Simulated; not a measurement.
# TiSe: geometry relaxation (part 1 of 3)

TiSe (P6₃/mmc, 4 atoms in the cell), computed with DFT r2SCAN, scalar-relativistic, plane waves, PAW, spin-polarised.

The structure derives from an entry of the Crystallography Open Database. It belongs to a series of runs on one base structure; here: relaxed at 1 GPa. Figures and captions count atoms from 1; the log counts them from 0 in places.

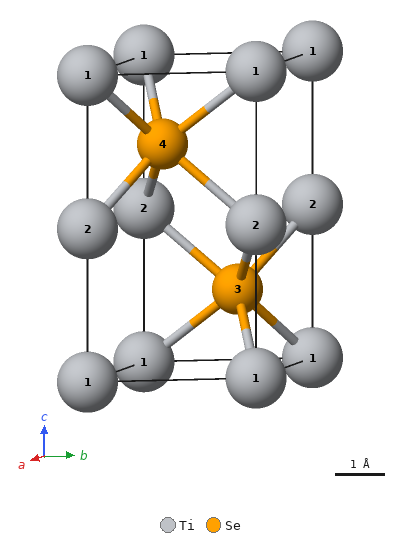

The input geometry (ball-and-stick view of the cell of the calculation, seen slightly off an axis; atoms are numbered from 1 in the order of the input). An atom can appear more than once, as a periodic image.

## Input
```yaml
crystal:
  lattice:
    - [3.5735409605, 0.0, 0.0]
    - [-1.7867704803, 3.0947772533, 0.0]
    - [0.0, 0.0, 6.437956928]
  atoms:
    - { symbol: Ti, position: [0.0, 0.0, 0.0], spin: 0.88 }
    - { symbol: Ti, position: [0.0, 0.0, 0.5], spin: 0.88 }
    - { symbol: Se, position: [0.3333333333, 0.6666666667, 0.25] }
    - { symbol: Se, position: [0.6666666667, 0.3333333333, 0.75] }
basis:
  ecutwfc: 500
kpoints:
  mp_grid: { grid: [12, 12, 8] }
hamiltonian:
  xc: r2scan
scf:
  occupations: { method: gaussian, width: 0.1 }
output:
  forces: true
  stress: true
  eigenvalues: true
  populations: true
magnetization:
  spin_polarized: true
relax:
  adjacent_minimum: "off"
  f_tol: 0.008
  max_steps: 50
  cell: { stress_tol: 0.08, p_target: 1.0 }
```

Launched with:
```bash
dft run input.yaml --threads 1 --pin off --max-ram 2560MiB --backend cpu --events-out ev --progress --plain --runs-dir out
```

## The program's output
```
Engine: dft, aarch64-unknown-linux-gnu
Pseudopotentials: kind: paw
Pseudopotential: Ti, paw, valence charge 12, recommended cutoff 500 eV (meta_gga), Ti.paw
Pseudopotential: Se, paw, valence charge 16, recommended cutoff 500 eV (meta_gga), Se.paw
Functional definition: r2SCAN
  parameter k0 = 0.174
  parameter k1 = 0.065
  parameter a1 = 4.9479
  exchange = r2scan_x(k0 = k0, k1 = k1, a1 = a1)
  correlation = r2scan_c
Crystal: 4 atoms, lattice volume = 71.199 Å³
Basis set: ecut = 500 eV, 1835 PW (Γ), exchange–correlation on 108×108×192 points (64 copies of the dense FFT grid, shifted against one another)
Bands: 35, of which v1, the nominal top of the filled ones, is band 28 counted from 1 (27 counted from 0)
Symmetry: 24 space group operations
Space group: P63/mmc (ITA 194), of the structure as read, at distance tolerance 4.1e-5 Å
Magnetic group: BNS 194.263 (UNI 1493), of the structure as read, at distance tolerance 4.1e-5 Å
k-points: 95 of 1152
Non-local potential: Ti, projectors of the file, l = 0: 3, l = 1: 2, l = 2: 3, l = 3: 1
Non-local potential: Se, projectors of the file, l = 0: 2, l = 1: 2, l = 2: 3, l = 3: 1
PAW form: soft (Blöchl's): semilocal exchange-correlation on the pseudo side does not see the compensation charge
PAW frozen core: Ti, regenerated for the run's functional (the file was generated under x = pbe(κ = 0.804, μ = 0.2195149727645171), c = pbe(β = 0.06672455060314922))
PAW frozen core: Se, regenerated for the run's functional (the file was generated under x = pbe(κ = 0.804, μ = 0.2195149727645171), c = pbe(β = 0.06672455060314922))
PAW one-centre angular grid: Ti, 590 points (default); XC on 160 Gauss nodes
PAW one-centre angular grid: Se, 590 points (default); XC on 160 Gauss nodes
Initial density: superposition of atomic densities (chi_scale 0.1, normalization cell, long waves kept (reshape's long-wave potential 0.00 eV rms))
Starting moments: Σ|m| = 1.76 μB on 2 of 4 sites
Initial wavefunctions: pseudopotential atomic-orbital guess
Functional: x = r2scan, c = r2scan; τ floored in thin density (d = 2e-4 eV/Å³)
SCF iter   1: F=—  HF=-15968.767219 eV  |F-HF|=—  |Δ(HF+E_count)|=         —  Δρ=3.37e-2 (↑3.25e-2 ↓3.37e-2)  dr2=4.45e0  dr2_τ=2.17e-2  dr2_m=2.83e-2  M=1.514 μB ∫|m|=1.669 μB  β_m=1.00  ethr=3.10e-3  ⟨swp⟩=5.4  Hψ=21506  notcnv=0
Mixer restart at iter 1: flushing history
preconditioner: auto → Kerker (q_TF=auto, 2.621 Å⁻¹)  [metal: Δε(μ)=0.009 eV  Ē_g=7.654 eV  σ=0.100 eV  W_gap=0.05  n_scr=22 (ndim 8)  ℏωp=19.7 eV  f_vac=0.000  D(μ)=3.55/eV (n_scr^D=36)]
spin=Collinear: Kerker preconditioning applied to the charge; magnetization (m = ρ↑ − ρ↓) channel mixes plain (no charge-response kernel on spin).
SCF iter   2: F=—  HF=-15969.742575 eV  |F-HF|=—  |Δ(HF+E_count)|=   9.75e-1  Δρ=2.26e-2 (↑2.26e-2 ↓2.12e-2)  dr2=1.98e0  dr2_τ=4.74e-3  dr2_m=8.81e-3  M=1.613 μB ∫|m|=1.768 μB  β_m=0.48  ethr=3.10e-3  ⟨swp⟩=2.0  Hψ=9692  notcnv=0  defer=224  κ⁻¹=1.0e0(r=1)
SCF iter   3: F=—  HF=-15969.864170 eV  |F-HF|=—  |Δ(HF+E_count)|=   1.22e-1  Δρ=9.91e-3 (↑8.99e-3 ↓9.91e-3)  dr2=1.94e-1  dr2_τ=1.29e-3  dr2_m=1.06e-2  M=1.806 μB ∫|m|=1.974 μB  β_m=1.00  ethr=3.10e-3  ⟨swp⟩=3.1  Hψ=10392  notcnv=0  defer=224  κ⁻¹=1.3e-2(r=2)
SCF iter   4: F=—  HF=-15969.812931 eV  |F-HF|=—  |Δ(HF+E_count)|=         —  Δρ=7.12e-3 (↑4.97e-3 ↓7.12e-3)  dr2=5.90e-2  dr2_τ=9.62e-4  dr2_m=4.64e-3  M=2.012 μB ∫|m|=2.153 μB  β_m=1.00  ethr=3.47e-4  ⟨swp⟩=2.3  Hψ=10372  notcnv=0  defer=218
Mixer restart at iter 4: flushing history
SCF iter   5: F=—  HF=-15969.841901 eV  |F-HF|=—  |Δ(HF+E_count)|=   2.90e-2  Δρ=4.46e-3 (↑3.80e-3 ↓4.46e-3)  dr2=3.54e-2  dr2_τ=3.45e-4  dr2_m=4.84e-4  M=2.044 μB ∫|m|=2.190 μB  β_m=1.00  ethr=1.05e-4  ⟨swp⟩=2.0  Hψ=8083  notcnv=0  defer=218  κ⁻¹=1.0e0(r=1)
SCF iter   6: F=—  HF=-15969.868239 eV  |F-HF|=—  |Δ(HF+E_count)|=   2.63e-2  Δρ=1.89e-3 (↑1.89e-3 ↓1.76e-3)  dr2=7.79e-3  dr2_τ=5.88e-5  dr2_m=6.37e-4  M=2.045 μB ∫|m|=2.199 μB  β_m=1.00  ethr=6.31e-5  ⟨swp⟩=2.0  Hψ=10821  notcnv=0  defer=218  κ⁻¹=2.5e-2(r=2)
SCF iter   7: F=—  HF=-15969.873266 eV  |F-HF|=—  |Δ(HF+E_count)|=   5.03e-3  Δρ=8.29e-4 (↑7.25e-4 ↓8.29e-4)  dr2=1.46e-3  dr2_τ=1.62e-5  dr2_m=6.33e-5  M=1.971 μB ∫|m|=2.112 μB  β_m=1.00  ethr=1.39e-5  ⟨swp⟩=2.0  Hψ=8784  notcnv=0  defer=218  κ⁻¹=4.5e-3(r=3)
SCF iter   8: F=—  HF=-15969.872964 eV  |F-HF|=—  |Δ(HF+E_count)|=   3.02e-4  Δρ=4.94e-4 (↑4.91e-4 ↓4.94e-4)  dr2=5.17e-4  dr2_τ=4.56e-6  dr2_m=1.61e-5  M=1.949 μB ∫|m|=2.084 μB  β_m=1.00  ethr=2.60e-6  ⟨swp⟩=2.0  Hψ=8329  notcnv=0  defer=218  κ⁻¹=2.6e-3(r=4)
SCF iter   9: F=—  HF=-15969.873561 eV  |F-HF|=—  |Δ(HF+E_count)|=   5.97e-4  Δρ=4.30e-4 (↑4.30e-4 ↓3.00e-4)  dr2=1.10e-4  dr2_τ=3.37e-6  dr2_m=5.80e-5  M=1.968 μB ∫|m|=2.104 μB  β_m=1.00  ethr=9.23e-7  ⟨swp⟩=2.1  Hψ=10521  notcnv=0  defer=218  κ⁻¹=2.8e-4(r=5)
SCF iter  10: F=—  HF=-15969.873744 eV  |F-HF|=—  |Δ(HF+E_count)|=   1.83e-4  Δρ=2.33e-4 (↑2.33e-4 ↓1.33e-4)  dr2=7.47e-5  dr2_τ=7.37e-7  dr2_m=7.54e-6  M=1.983 μB ∫|m|=2.121 μB  β_m=1.00  ethr=1.96e-7  ⟨swp⟩=2.0  Hψ=10876  notcnv=0  defer=218  κ⁻¹=1.7e-4(r=6)
SCF iter  11: F=—  HF=-15969.873743 eV  |F-HF|=—  |Δ(HF+E_count)|=   9.42e-7  Δρ=9.06e-5 (↑9.06e-5 ↓8.57e-5)  dr2=1.05e-5  dr2_τ=1.94e-7  dr2_m=1.34e-6  M=1.986 μB ∫|m|=2.125 μB  β_m=1.00  ethr=1.33e-7  ⟨swp⟩=2.0  Hψ=10934  notcnv=0  defer=218  κ⁻¹=7.3e-5(r=7)
SCF iter  12: F=—  HF=-15969.873744 eV  |F-HF|=—  |Δ(HF+E_count)|=   1.51e-6  Δρ=5.51e-5 (↑5.51e-5 ↓4.57e-5)  dr2=2.08e-6  dr2_τ=6.68e-8  dr2_m=6.86e-7  M=1.985 μB ∫|m|=2.124 μB  β_m=1.00  ethr=1.87e-8  ⟨swp⟩=2.0  Hψ=12034  notcnv=0  defer=218  κ⁻¹=2.8e-5(r=8)
SCF iter  13: F=—  HF=-15969.873746 eV  |F-HF|=—  |Δ(HF+E_count)|=   1.59e-6  Δρ=2.25e-5 (↑2.25e-5 ↓2.15e-5)  dr2=5.13e-7  dr2_τ=1.17e-8  dr2_m=7.15e-8  M=1.983 μB ∫|m|=2.123 μB  β_m=1.00  ethr=3.71e-9  ⟨swp⟩=2.0  Hψ=12062  notcnv=0  defer=218  κ⁻¹=8.3e-6(r=8)
SCF iter  14: F=—  HF=-15969.873747 eV  |F-HF|=—  |Δ(HF+E_count)|=   8.14e-7  Δρ=8.67e-6 (↑7.21e-6 ↓8.67e-6)  dr2=9.41e-8  dr2_τ=1.56e-9  dr2_m=7.01e-9  M=1.983 μB ∫|m|=2.122 μB  β_m=1.00  ethr=9.17e-10  ⟨swp⟩=2.0  Hψ=12043  notcnv=0  defer=218  κ⁻¹=6.6e-6(r=8)
SCF iter  15: F=—  HF=-15969.873747 eV  |F-HF|=—  |Δ(HF+E_count)|=   3.08e-7  Δρ=3.98e-6 (↑3.82e-6 ↓3.98e-6)  dr2=2.32e-8  dr2_τ=3.62e-10  dr2_m=2.17e-9  M=1.983 μB ∫|m|=2.122 μB  β_m=1.00  ethr=1.68e-10  ⟨swp⟩=2.0  Hψ=12030  notcnv=0  defer=218  κ⁻¹=5.5e-6(r=8)
SCF iter  16: F=—  HF=-15969.873747 eV  |F-HF|=—  |Δ(HF+E_count)|=   4.27e-8  Δρ=4.22e-6 (↑4.22e-6 ↓4.02e-6)  dr2=7.01e-9  dr2_τ=5.00e-10  dr2_m=9.51e-9  M=1.983 μB ∫|m|=2.122 μB  β_m=1.00  ethr=4.14e-11  ⟨swp⟩=5.6  Hψ=23675  notcnv=0  κ⁻¹=2.6e-6(r=8)
SCF iter  17: F=-15969.873747 eV  HF=-15969.873747 eV  |F-HF|=1.75e-8  |Δ(HF+E_count)|=   7.47e-8  Δρ=2.30e-6 (↑1.14e-6 ↓2.30e-6)  dr2=3.86e-9  dr2_τ=1.07e-10  dr2_m=1.29e-9  M=1.983 μB ∫|m|=2.122 μB  ethr=1.25e-11  ⟨swp⟩=3.0  Hψ=18032  notcnv=0
SCF 1 converged in 17 iterations: F = -15969.873747 eV  dr2 = 3.86e-9
  greatest PAW one-centre occupation: 1.002 electrons in one spin orbital (limit 2), on the Ti atom at site 0 (counted from 0), in its partial waves of l = 1
relax step   1: F+E_penalty+E_count = -15969.87374725 eV  Δ(F+E_penalty+E_count) = +0.000e0 eV  max|allowed force component| = 1.041e-17 eV/Å  Δτ_max = 0.0000 Å  P = +0.924 GPa  Ω = 71.199 Å³  (17 SCF iters, dr2 threshold 1.00e-7 eV, accepted)
Crystal: 4 atoms, lattice volume = 71.076 Å³
Basis set: ecut = 500 eV, 1847 PW (Γ), exchange–correlation on 108×108×192 points (64 copies of the dense FFT grid, shifted against one another)
Initial density: handed on by an earlier stage of this run
Starting moments: Σ|m| = 1.76 μB on 2 of 4 sites; this step starts from the density that it was given
Initial wavefunctions: those handed on with the density
iter 1 solved again at ethr=4.99e-7 eV; its pass at ethr=3.10e-3 eV (dr2=2.79e-4 eV) is discarded
SCF iter   1: F=—  HF=-15969.872843 eV  |F-HF|=—  |Δ(HF+E_count)|=         —  Δρ=5.73e-4 (↑5.73e-4 ↓4.55e-4)  dr2=3.09e-4  dr2_τ=1.34e-4  dr2_m=1.20e-4  M=1.961 μB ∫|m|=2.103 μB  β_m=1.00  ethr=4.99e-7  ⟨swp⟩=2.2  Hψ=30615  notcnv=0
preconditioner: auto → Kerker (q_TF=auto, 2.119 Å⁻¹)  [metal: Δε(μ)=0.043 eV  Ē_g=7.922 eV  σ=0.100 eV  W_gap=0.24  n_scr=10 (ndim 8)  ℏωp=19.7 eV  f_vac=0.000  D(μ)=2.71/eV (n_scr^D=22)]
spin=Collinear: Kerker preconditioning applied to the charge; magnetization (m = ρ↑ − ρ↓) channel mixes plain (no charge-response kernel on spin).
SCF iter   2: F=—  HF=-15969.873392 eV  |F-HF|=—  |Δ(HF+E_count)|=   5.49e-4  Δρ=2.59e-4 (↑2.59e-4 ↓2.25e-4)  dr2=1.42e-4  dr2_τ=1.34e-6  dr2_m=1.52e-5  M=1.953 μB ∫|m|=2.094 μB  β_m=1.00  ethr=4.99e-7  ⟨swp⟩=2.0  Hψ=10899  notcnv=0  κ⁻¹=1.0e0(r=1)
SCF iter   3: F=—  HF=-15969.873380 eV  |F-HF|=—  |Δ(HF+E_count)|=   1.18e-5  Δρ=1.54e-4 (↑1.54e-4 ↓1.29e-4)  dr2=7.35e-5  dr2_τ=2.51e-7  dr2_m=2.16e-6  M=1.946 μB ∫|m|=2.087 μB  β_m=1.00  ethr=2.53e-7  ⟨swp⟩=2.1  Hψ=7735  notcnv=0  κ⁻¹=5.9e-2(r=2)
SCF iter   4: F=—  HF=-15969.873346 eV  |F-HF|=—  |Δ(HF+E_count)|=   3.41e-5  Δρ=9.97e-5 (↑7.73e-5 ↓9.97e-5)  dr2=7.06e-6  dr2_τ=2.39e-7  dr2_m=3.53e-6  M=1.940 μB ∫|m|=2.079 μB  β_m=1.00  ethr=1.31e-7  ⟨swp⟩=2.0  Hψ=10333  notcnv=0  κ⁻¹=4.4e-3(r=3)
SCF iter   5: F=—  HF=-15969.873367 eV  |F-HF|=—  |Δ(HF+E_count)|=   2.04e-5  Δρ=4.69e-5 (↑4.69e-5 ↓3.08e-5)  dr2=1.51e-6  dr2_τ=4.26e-8  dr2_m=6.25e-7  M=1.945 μB ∫|m|=2.085 μB  β_m=1.00  ethr=1.26e-8  ⟨swp⟩=2.0  Hψ=12021  notcnv=0  κ⁻¹=1.1e-3(r=4)
SCF iter   6: F=—  HF=-15969.873367 eV  |F-HF|=—  |Δ(HF+E_count)|=   1.73e-7  Δρ=1.66e-5 (↑1.53e-5 ↓1.66e-5)  dr2=5.42e-7  dr2_τ=4.38e-9  dr2_m=5.02e-9  M=1.948 μB ∫|m|=2.088 μB  β_m=1.00  ethr=2.70e-9  ⟨swp⟩=2.0  Hψ=12044  notcnv=0  κ⁻¹=3.4e-4(r=5)
SCF iter   7: F=—  HF=-15969.873367 eV  |F-HF|=—  |Δ(HF+E_count)|=   8.51e-7  Δρ=9.74e-6 (↑7.23e-6 ↓9.74e-6)  dr2=1.10e-7  dr2_τ=1.11e-9  dr2_m=6.14e-9  M=1.947 μB ∫|m|=2.087 μB  β_m=1.00  ethr=9.68e-10  ⟨swp⟩=2.0  Hψ=12029  notcnv=0  κ⁻¹=8.9e-5(r=6)
SCF iter   8: F=-15969.873368 eV  HF=-15969.873368 eV  |F-HF|=4.09e-8  |Δ(HF+E_count)|=   2.22e-7  Δρ=4.30e-6 (↑4.21e-6 ↓4.30e-6)  dr2=2.27e-8  dr2_τ=3.29e-10  dr2_m=1.75e-10  M=1.947 μB ∫|m|=2.087 μB  ethr=1.92e-10  ⟨swp⟩=2.0  Hψ=20198  notcnv=0
SCF 2 converged in 8 iterations: F = -15969.873368 eV  dr2 = 2.27e-8
relax step   2: F+E_penalty+E_count = -15969.87336767 eV  Δ(F+E_penalty+E_count) = +3.796e-4 eV  max|allowed force component| = 4.279e-17 eV/Å  Δτ_max = 0.0000 Å  P = +0.890 GPa  Ω = 71.076 Å³  energy of the carried Pulay correction = +4.854e-5 eV  (8 SCF iters, dr2 threshold 1.07e-7 eV, accepted)
Crystal: 4 atoms, lattice volume = 70.905 Å³
Basis set: ecut = 500 eV, 1811 PW (Γ), exchange–correlation on 108×108×192 points (64 copies of the dense FFT grid, shifted against one another)
iter 1 solved again at ethr=3.06e-8 eV; its pass at ethr=3.10e-3 eV (dr2=1.71e-5 eV) is discarded
SCF iter   1: F=—  HF=-15969.872162 eV  |F-HF|=—  |Δ(HF+E_count)|=         —  Δρ=3.12e-4 (↑3.12e-4 ↓1.66e-4)  dr2=2.95e-5  dr2_τ=2.43e-5  dr2_m=3.25e-5  M=1.937 μB ∫|m|=2.077 μB  β_m=1.00  ethr=3.06e-8  ⟨swp⟩=2.8  Hψ=30607  notcnv=0
preconditioner: auto → Kerker (q_TF=auto, 2.120 Å⁻¹)  [metal: Δε(μ)=0.023 eV  Ē_g=7.929 eV  σ=0.100 eV  W_gap=0.13  n_scr=10 (ndim 8)  ℏωp=19.7 eV  f_vac=0.000  D(μ)=2.75/eV (n_scr^D=22)]
spin=Collinear: Kerker preconditioning applied to the charge; magnetization (m = ρ↑ − ρ↓) channel mixes plain (no charge-response kernel on spin).
SCF iter   2: F=—  HF=-15969.872324 eV  |F-HF|=—  |Δ(HF+E_count)|=         —  Δρ=1.00e-4 (↑1.00e-4 ↓9.07e-5)  dr2=6.04e-6  dr2_τ=3.45e-7  dr2_m=4.27e-6  M=1.932 μB ∫|m|=2.071 μB  β_m=1.00  ethr=3.06e-8  ⟨swp⟩=3.0  Hψ=12709  notcnv=0
Mixer restart at iter 2: flushing history
SCF iter   3: F=—  HF=-15969.872341 eV  |F-HF|=—  |Δ(HF+E_count)|=   1.70e-5  Δρ=6.87e-5 (↑6.87e-5 ↓6.17e-5)  dr2=5.06e-6  dr2_τ=9.51e-8  dr2_m=1.48e-6  M=1.929 μB ∫|m|=2.068 μB  β_m=1.00  ethr=1.08e-8  ⟨swp⟩=2.1  Hψ=8525  notcnv=0  κ⁻¹=1.0e0(r=1)
SCF iter   4: F=—  HF=-15969.872353 eV  |F-HF|=—  |Δ(HF+E_count)|=   1.23e-5  Δρ=3.46e-5 (↑3.46e-5 ↓3.29e-5)  dr2=3.06e-6  dr2_τ=1.02e-8  dr2_m=1.18e-7  M=1.927 μB ∫|m|=2.066 μB  β_m=1.00  ethr=9.04e-9  ⟨swp⟩=2.0  Hψ=9742  notcnv=0  κ⁻¹=5.8e-2(r=2)
SCF iter   5: F=—  HF=-15969.872357 eV  |F-HF|=—  |Δ(HF+E_count)|=   4.62e-6  Δρ=2.44e-5 (↑2.44e-5 ↓2.22e-5)  dr2=1.89e-6  dr2_τ=3.90e-9  dr2_m=4.21e-8  M=1.929 μB ∫|m|=2.068 μB  β_m=1.00  ethr=5.46e-9  ⟨swp⟩=2.0  Hψ=7932  notcnv=0  κ⁻¹=2.9e-2(r=3)
SCF iter   6: F=—  HF=-15969.872362 eV  |F-HF|=—  |Δ(HF+E_count)|=   4.59e-6  Δρ=1.24e-5 (↑1.24e-5 ↓1.07e-5)  dr2=5.10e-7  dr2_τ=1.11e-9  dr2_m=2.46e-9  M=1.933 μB ∫|m|=2.072 μB  β_m=1.00  ethr=3.37e-9  ⟨swp⟩=2.0  Hψ=12063  notcnv=0  κ⁻¹=2.2e-3(r=4)
SCF iter   7: F=—  HF=-15969.872362 eV  |F-HF|=—  |Δ(HF+E_count)|=   1.62e-7  Δρ=8.33e-6 (↑6.33e-6 ↓8.33e-6)  dr2=4.78e-8  dr2_τ=1.61e-9  dr2_m=9.64e-9  M=1.932 μB ∫|m|=2.071 μB  β_m=1.00  ethr=9.10e-10  ⟨swp⟩=2.0  Hψ=12031  notcnv=0  κ⁻¹=9.2e-4(r=5)
SCF iter   8: F=—  HF=-15969.872362 eV  |F-HF|=—  |Δ(HF+E_count)|=   2.18e-7  Δρ=4.17e-6 (↑3.90e-6 ↓4.17e-6)  dr2=1.91e-8  dr2_τ=4.58e-10  dr2_m=5.77e-10  M=1.932 μB ∫|m|=2.071 μB  β_m=1.00  ethr=8.53e-11  ⟨swp⟩=2.0  Hψ=12017  notcnv=0  κ⁻¹=4.3e-4(r=6)
SCF iter   9: F=-15969.872362 eV  HF=-15969.872362 eV  |F-HF|=2.61e-8  |Δ(HF+E_count)|=   2.04e-7  Δρ=3.95e-6 (↑3.95e-6 ↓2.33e-6)  dr2=3.67e-8  dr2_τ=3.37e-10  dr2_m=6.16e-10  M=1.931 μB ∫|m|=2.070 μB  ethr=3.42e-11  ⟨swp⟩=1.6  Hψ=19754  notcnv=0
SCF 3 converged in 9 iterations: F = -15969.872362 eV  dr2 = 3.67e-8
  greatest PAW one-centre occupation: 1.002 electrons in one spin orbital (limit 2), on the Ti atom at site 1 (counted from 0), in its partial waves of l = 1
relax step   3: F+E_penalty+E_count = -15969.87236228 eV  Δ(F+E_penalty+E_count) = +1.005e-3 eV  max|allowed force component| = 4.915e-17 eV/Å  Δτ_max = 0.0000 Å  P = +1.127 GPa  Ω = 70.905 Å³  energy of the carried Pulay correction = +1.110e-4 eV  (9 SCF iters, dr2 threshold 8.00e-8 eV, rejected (line search))
Crystal: 4 atoms, lattice volume = 71.013 Å³
iter 1 solved again at ethr=1.07e-8 eV; its pass at ethr=3.10e-3 eV (dr2=6.02e-6 eV) is discarded
```

Timing: the run behind this (4 atoms in its input) took 11 min on one thread of Arm Neoverse N1, with a peak memory of 0.85 GiB. The host was shared, and the program was a development build.
